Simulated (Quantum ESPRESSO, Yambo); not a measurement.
# PbSe (Clausthalite): G0W0 in Yambo against the screening cutoff

How does the gap of PbSe (Clausthalite) converge in the screening cutoff?

Program: Yambo 5.3.0. Level of theory: PBE and many-body steps on it, plane waves. Results are calculated unless marked as measured.

## (1) The structure

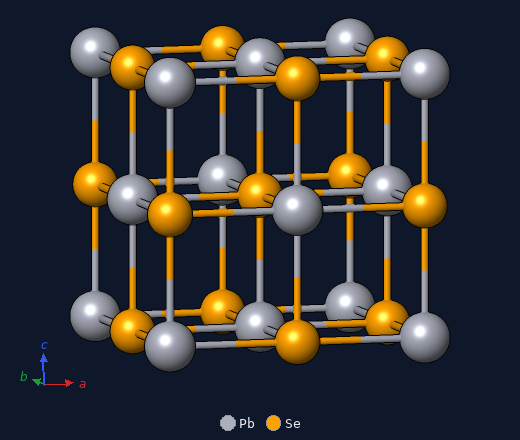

Start, viewed slightly off an axis; lead light grey, selenium orange. This picture shows the conventional cell, with its axes. Some periodic images of atoms are drawn too.

Coordinates:

```
Pb Se
1.0
     0.00000    3.06065    3.06065
     3.06065    0.00000    3.06065
     3.06065    3.06065    0.00000
Pb Se
1 1
Direct
  0.00000 0.00000 0.00000
  0.50000 0.50000 0.50000
```

The cell and positions come from the Crystallography Open Database and are kept as given unless a step says otherwise. Spin-orbit coupling is left out unless a step names it.

## (2) 2.25 Ha

This step: Yambo 5.3.0; G0W0 on PBE, plane waves, norm-conserving pseudopotentials.

G0W0 replaces the xc potential by the self-energy, built once from these orbitals. Only a window of levels is corrected, while the sums run over the empty bands that the input names.

gw7.in

```
HF_and_locXC
gw0
dyson
ppa
em1d
rim_cut
RandQpts= 1000000
RandGvec= 1 RL
EXXRLvcs= 104 Ry
VXCRLvcs= 416 Ry
Chimod= "HARTREE"
% BndsRnXp
 1 | 83 |
%
NGsBlkXp= 4.5 Ry
% LongDrXp
 1 | 1 | 1 |
%
% GbndRnge
 1 | 83 |
%
DysSolver= "n"
ExtendOut
PPAPntXp= 27.21138 eV
% QPkrange
 3 | 3 | 22 | 25 |
 1 | 1 | 22 | 25 |
%
```

Run with:

```console
$ OMP_NUM_THREADS=1 mpirun -n 8 yambo -F gw7.in -J gw7 -C gw7 > gw7.log
```

The log of the run:

```text
 Yambo, version 5.3.0

 [02] CORE Variables Setup
 =========================

  [... cell, symmetries and grids as in the set-up ...]

  [02.05] Energies & Occupations
  ==============================

  [X] === General ===
  [X] Electronic Temperature                        :  0.000000  0.000000 [eV K]
  [X] Bosonic    Temperature                        :  0.000000  0.000000 [eV K]
  [X] Finite Temperature mode                       : no
  [X] El. density                                   :  0.80221E+24 [cm-3]
  [X] Fermi Level                                   :  10.89615 [eV]

  [X] === Gaps and Widths ===
  [X] Conduction Band Min                           :  0.297510 [eV]
  [X] Valence Band Max                              :  0.000000 [eV]
  [X] Filled Bands                                  :  23
  [X] Empty Bands                                   :   24  262
  [X] Direct Gap                                    :  0.297510 [eV]
  [X] Direct Gap localized at k                     :  3
  [X] Indirect Gap                                  :  0.297510 [eV]
  [X] Indirect Gap between kpts                     :  3  3
  [X] Last valence band width                       :  3.231584 [eV]
  [X] 1st conduction band width                     :  4.417137 [eV]

 [03] Transferred momenta grid and indexing
 ==========================================

 IBZ Q-points                                      :   8
 BZ  Q-points                                      :   64

 K/Q-points units:
 rlu = crystal or reduced units; cc = cartesian coordinates; iku = interal k-units

 Q [1]          [rlu]:  0.000000  0.000000  0.000000
 Q [2]          [rlu]: -0.51579E-17 -0.51579E-17  0.25000
 Q [3]          [rlu]:  0.10316E-16  0.10316E-16 -0.50000
 Q [4]          [rlu]: -0.93036E-17  0.25000      0.25000
 Q [5]          [rlu]: -0.73639E-17  0.25000      0.50000
 Q [6]          [rlu]:  0.10316E-16  0.25000     -0.25000
 Q [7]          [rlu]:  0.18607E-16 -0.50000     -0.50000
 Q [8]          [rlu]:  0.250000 -0.500000 -0.250000

 [04] Coloumb potential Random Integration (RIM)
 ===============================================

  [04.01] RIM initialization
  ==========================

  * Diagonal components only detected *

  8 x (sBL volume)        :  0.080128 [a.u.]
  sBZ random points       :  1000000
  Points outside the sBZ  :   7987327
  RL volume               :  0.641021 [a.u.]
  Integrated volume       :  0.642038 [a.u.]

  [04.02] RIM integrals
  =====================

  Gamma point sphere radius             :  0.078201 [a.u.]
  Points outside the sphere             :   799513
  [Int_sBZ(q=0) 1/q^2]*(Vol_sBZ)^(-1/3) =:  7.764325
                                 should be <:  7.795600

  Summary of Coulomb integrals for non-metallic bands |Q|[au] RIM/Bare

  Q [1] 0.100000E-4 0.995988 * Q [2] 0.235200 1.066317
  Q [4] 0.271586 1.064767 * Q [6] 0.384081 1.027506
  Q [5] 0.450374 1.020475 * Q [3] 0.470401 1.018268
  Q [7] 0.543172 1.014976 * Q [8] 0.607285 1.011850

 [WARNING] [Xp] User bands 1-83 break level degeneracy

 [05] Dipoles
 ============

  [05.01] Setup: observables and procedures
  =========================================

 [06] Dynamic Dielectric Matrix (PPA)
 ====================================

 [SLK-Inversion]  Pools        :  2
 [SLK-Inversion]  BLACS grid   :  2  2

 [WR./gw7//ndb.pp]---------------------------------------------------------------
  Brillouin Zone Q/K grids (IBZ/BZ)                :    8   64    8   64
  RL vectors                                       :   8099 [WF]
  Coulomb cutoff potential                         : none
  Electronic Temperature                           :  0.000000 [K]
  Bosonic    Temperature                           :  0.000000 [K]
  PPA    diel. fun.  energies                      : Perdew, Burke & Ernzerhof(X)+Perdew, Burke & Ernzerhof(C)
  wavefunctions                                    : Perdew, Burke & Ernzerhof(X)+Perdew, Burke & Ernzerhof(C)
  Global Gauge                                     : length
  X matrix size                                    :   65
  X band range                                     :    1   83
  X e/h energy range                               : -1.000000 -1.000000 [eV]
  X Time ordering                                  : R
  X Hxc Kernel                                     : HARTREE
  X Drude frequency                                :  0.000000  0.000000
  X poles                                          :  100.0000 [o/o]
  RL vectors in the sum                            :   8099
  [r,Vnl] included                                 : yes
  Field direction                                  :  0.577350E-5  0.577350E-5  0.577350E-5
  BZ energy Double Grid                            : no
  BZ energy DbGd points                            : 0
  BZ Q point size factor                           : -1.000000
  X Optical Averaged directions                    : none

 [07] Local Exchange-Correlation + Non-Local Fock
 ================================================

 [VXC] Plane waves :   55369
 [EXS] Plane waves :   6975

 QP @ state[ 1 ] K range:  1  1
 QP @ state[ 1 ] b range:  22  25
 QP @ state[ 2 ] K range:  3  3
 QP @ state[ 2 ] b range:  22  25

 [xc] Functional : Perdew, Burke & Ernzerhof(X)+Perdew, Burke & Ernzerhof(C)
 [xc] LIBXC used to calculate xc functional
  PP Number of Atomic Species                      :  2
  NLCC RL compoments                               :   55369
  PP Number of Atomic Species                      :  2
  NLCC RL compoments                               :   55369

 [xc] E_xc :  -41.15684 [Ha]
      E_xc :  -82.31367 [Ry]

  Local XC kind (lXC) : Perdew, Burke & Ernzerhof(X)+Perdew, Burke & Ernzerhof(C)
  Non-Local XC kind (nlXC) : Hartree-Fock

  Corrections @ K [1] :  [eV]
 <22|nlXC|22> = -15.88434  0.78753E-17 <22|lXC|22> = -13.40212  0.000000
 <23|nlXC|23> = -15.88438  0.11708E-16 <23|lXC|23> = -13.40212  0.000000
 <24|nlXC|24> = -7.263858  0.67002E-18 <24|lXC|24> = -12.07267  0.000000
 <25|nlXC|25> = -7.263474  0.11391E-17 <25|lXC|25> = -12.07267  0.000000

  Corrections @ K [3] :  [eV]
 <22|nlXC|22> = -16.19036  0.16958E-17 <22|lXC|22> = -13.87785  0.000000
 <23|nlXC|23> = -15.40142 -0.14111E-16 <23|lXC|23> = -14.43830  0.14751E-15
 <24|nlXC|24> = -7.331750 -0.11676E-18 <24|lXC|24> = -10.42884  0.18882E-15
 <25|nlXC|25> = -7.404053  0.21464E-17 <25|lXC|25> = -10.87734  0.000000

 [08] Dyson equation: Newton solver
 ==================================

  [08.01] G0W0 (W PPA)
  ====================

  [  GW  ] Bands range     :    1   83
  [GW/PPA] G damping       :  0.100000 [eV]

  QP @ state[ 1 ] K range:  1  1
  QP @ state[ 1 ] b range:  22  25
  QP @ state[ 2 ] K range:  3  3
  QP @ state[ 2 ] b range:  22  25

   Sc/G bands                                       :    1   83
   Sc/G damping                                     :  0.100000 ev
   Sc bands terminator                              : no
   Sx RL components                                 :   6975

   QP @ state[ 1 ] K range                          :  1  1
   QP @ state[ 1 ] b range                          :  22  25
   QP @ state[ 2 ] K range                          :  3  3
   QP @ state[ 2 ] b range                          :  22  25
   GF energies kind                                 : Perdew, Burke & Ernzerhof(X)+Perdew, Burke & Ernzerhof(C)
   GF WF`s kind                                     : Perdew, Burke & Ernzerhof(X)+Perdew, Burke & Ernzerhof(C)
   Xs energies kind                                 : Perdew, Burke & Ernzerhof(X)+Perdew, Burke & Ernzerhof(C)
   Xs WF`s kind                                     : Perdew, Burke & Ernzerhof(X)+Perdew, Burke & Ernzerhof(C)

 [11] Game Over & Game summary
```

Wall time 1.9 min (8 MPI ranks of AMD EPYC 7R43, shared host); peak memory 4.8 GiB; 14 min of CPU time.

Numbers from this step:

```
G0W0 gap on the points computed              : 0.1859 eV
starting gap on the mesh                     : 0.2975 eV
k of the valence top                         : 0, 0, -0.5
k of the conduction bottom                   : 0, 0, -0.5
least direct G0W0 gap on the computed points : 0.1859 eV
Z at the valence top                         : 0.7987
Z at the conduction bottom                   : 0.8105
```

The gap on the mesh goes from 0.30 eV to 0.19 eV, a correction of −0.11 eV.

## (3) 3.5 Ha

gw8.in, as its differences from gw7.in of step 2:

```diff
@@ -14,3 +14,3 @@
 %
-NGsBlkXp= 4.5 Ry
+NGsBlkXp= 7 Ry
 % LongDrXp
```

Run with:

```console
$ OMP_NUM_THREADS=1 mpirun -n 8 yambo -F gw8.in -J gw8 -C gw8 > gw8.log
```

The log of the run:

```text
 Yambo, version 5.3.0

 [02] CORE Variables Setup
 =========================

  [... cell, symmetries and grids as in the set-up ...]

  [02.05] Energies & Occupations
  ==============================

  [X] === General ===
  [X] Electronic Temperature                        :  0.000000  0.000000 [eV K]
  [X] Bosonic    Temperature                        :  0.000000  0.000000 [eV K]
  [X] Finite Temperature mode                       : no
  [X] El. density                                   :  0.80221E+24 [cm-3]
  [X] Fermi Level                                   :  10.89615 [eV]

  [X] === Gaps and Widths ===
  [X] Conduction Band Min                           :  0.297510 [eV]
  [X] Valence Band Max                              :  0.000000 [eV]
  [X] Filled Bands                                  :  23
  [X] Empty Bands                                   :   24  262
  [X] Direct Gap                                    :  0.297510 [eV]
  [X] Direct Gap localized at k                     :  3
  [X] Indirect Gap                                  :  0.297510 [eV]
  [X] Indirect Gap between kpts                     :  3  3
  [X] Last valence band width                       :  3.231584 [eV]
  [X] 1st conduction band width                     :  4.417137 [eV]

 [03] Transferred momenta grid and indexing
 ==========================================

 IBZ Q-points                                      :   8
 BZ  Q-points                                      :   64

 K/Q-points units:
 rlu = crystal or reduced units; cc = cartesian coordinates; iku = interal k-units

 Q [1]          [rlu]:  0.000000  0.000000  0.000000
 Q [2]          [rlu]: -0.51579E-17 -0.51579E-17  0.25000
 Q [3]          [rlu]:  0.10316E-16  0.10316E-16 -0.50000
[...]
NLCC RL compoments                               :   55369
  PP Number of Atomic Species                      :  2
  NLCC RL compoments                               :   55369

 [xc] E_xc :  -41.15684 [Ha]
      E_xc :  -82.31367 [Ry]

  Local XC kind (lXC) : Perdew, Burke & Ernzerhof(X)+Perdew, Burke & Ernzerhof(C)
  Non-Local XC kind (nlXC) : Hartree-Fock

  Corrections @ K [1] :  [eV]
 <22|nlXC|22> = -15.88434  0.78753E-17 <22|lXC|22> = -13.40212  0.000000
 <23|nlXC|23> = -15.88438  0.11708E-16 <23|lXC|23> = -13.40212  0.000000
 <24|nlXC|24> = -7.263858  0.67002E-18 <24|lXC|24> = -12.07267  0.000000
[...]
Corrections @ K [3] :  [eV]
[...]
<24|nlXC|24> = -7.331750 -0.11676E-18 <24|lXC|24> = -10.42884  0.18882E-15
 <25|nlXC|25> = -7.404053  0.21464E-17 <25|lXC|25> = -10.87734  0.000000

 [08] Dyson equation: Newton solver
 ==================================

  [08.01] G0W0 (W PPA)
  ====================

  [  GW  ] Bands range     :    1   83
  [GW/PPA] G damping       :  0.100000 [eV]

  QP @ state[ 1 ] K range:  1  1
  QP @ state[ 1 ] b range:  22  25
  QP @ state[ 2 ] K range:  3  3
  QP @ state[ 2 ] b range:  22  25

   Sc/G bands                                       :    1   83
   Sc/G damping                                     :  0.100000 ev
   Sc bands terminator                              : no
   Sx RL components                                 :   6975

   QP @ state[ 1 ] K range                          :  1  1
   QP @ state[ 1 ] b range                          :  22  25
   QP @ state[ 2 ] K range                          :  3  3
   QP @ state[ 2 ] b range                          :  22  25
   GF energies kind                                 : Perdew, Burke & Ernzerhof(X)+Perdew, Burke & Ernzerhof(C)
   GF WF`s kind                                     : Perdew, Burke & Ernzerhof(X)+Perdew, Burke & Ernzerhof(C)
   Xs energies kind                                 : Perdew, Burke & Ernzerhof(X)+Perdew, Burke & Ernzerhof(C)
   Xs WF`s kind                                     : Perdew, Burke & Ernzerhof(X)+Perdew, Burke & Ernzerhof(C)

 [11] Game Over & Game summary
```

Run time: 1.8 min. Hardware: 8 MPI ranks; peak memory 4.8 GiB; 14 min of CPU time.

This step gave:

```
G0W0 gap on the points computed              : 0.2544 eV
starting gap on the mesh                     : 0.2975 eV
k of the valence top                         : 0, 0, -0.5
k of the conduction bottom                   : 0, 0, -0.5
least direct G0W0 gap on the computed points : 0.2544 eV
Z at the valence top                         : 0.7964
Z at the conduction bottom                   : 0.8100
```

Against the run before, the gap moves by +0.068 eV.

(Continued in part 2 of 2.)

[Paths, hosts, dates, memory and timing lines, banners, echoed tables and standing remarks are left out of the program output.]

[Logs are printed without paths, hosts, clocks, repeated set-up lines and the standing remarks that a program may print on its own settings, such as how far it seeks lower states.]

[Runs of the session that timed out or met a known fault of the program may be left out.]

[Hosts, paths, dates, database ids (printed as entryN), source tags and the programs' standing remarks are cut or masked in the printed files.]

[This study's Quantum ESPRESSO runs used version 7.5.]
